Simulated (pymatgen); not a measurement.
# AlAu₂: X-ray and neutron lines compared

AlAu₂ (space group Pnma, No. 62); a = 6.845 Å, b = 3.232 Å and c = 8.931 Å (computed by DFT). The two patterns below are simulations from the same structure, for Cu Kα₁ radiation (1.5406 Å) and neutrons of 2.0775 Å (without magnetic scattering). The axis Q = 4π sin θ/λ doesn’t depend on the wavelength, so lines of the same planes stand at the same place.

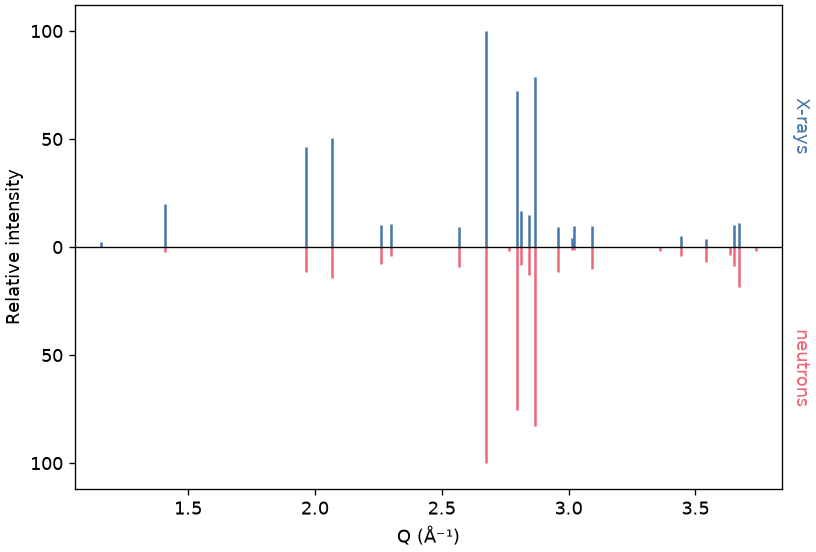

(210), at d = 2.350 Å, is the strongest line with both in the range shown. (011) goes from 51 % with X-rays to 14 % with neutrons. X-rays scatter from electrons, so Au with 79 of them outweighs Al with 13, and the atoms' scattering falls off towards high Q. Neutrons scatter from nuclei, without such a fall-off, and with scattering lengths that have nothing to do with the number of electrons: 7.6 fm for Au and 3.4 fm for Al. Both patterns are scaled to their strongest line in the range shown; lines under about 2 % are missing. The run says nothing on whether this crystal structure is the stable one.

Measured cost of the runs behind these results (pymatgen, AlAu2), all on 1 thread of Arm Neoverse V1, shared host:

| run | wall time |
| --- | --- |
| X-ray powder pattern | 1.6 s |
| neutron powder pattern | 1.4 s |
